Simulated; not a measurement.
# 1H-MoTe₂ monolayer: X-ray emission and the states behind it

1H-MoTe₂ monolayer, a = 3.518 Å in the plane. A PBEsol calculation by the program (a plane-wave cutoff of 420 eV and 12 × 12 × 1 k-points). Each emission line was made from the density of states around the emitting atom, broadened by 0.2 eV (Gaussian, full width) and by the core hole's lifetime, without transition matrix elements; energies count from the valence-band top, not from the core level.

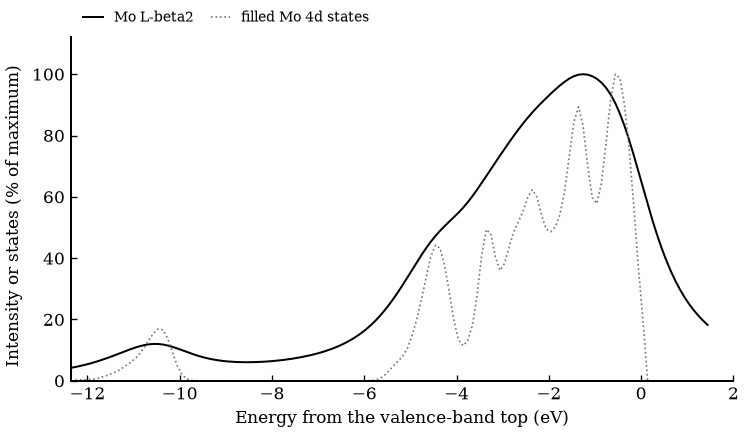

The maximum: Mo L-beta2 at −1.2 eV. Each line shows only some of the states around its own atom: Mo L-beta2 the d states of Mo.

Spin–orbit coupling is left out; with Te it would split and shift some states.

Measured cost: 13 s on 4 threads of Intel Xeon at 2.70GHz, shared host (SCF, states at listed k-points and DOS, PBEsol, Te2Mo, 3 atoms, k-mesh 12×12×1, cutoff 420 eV).
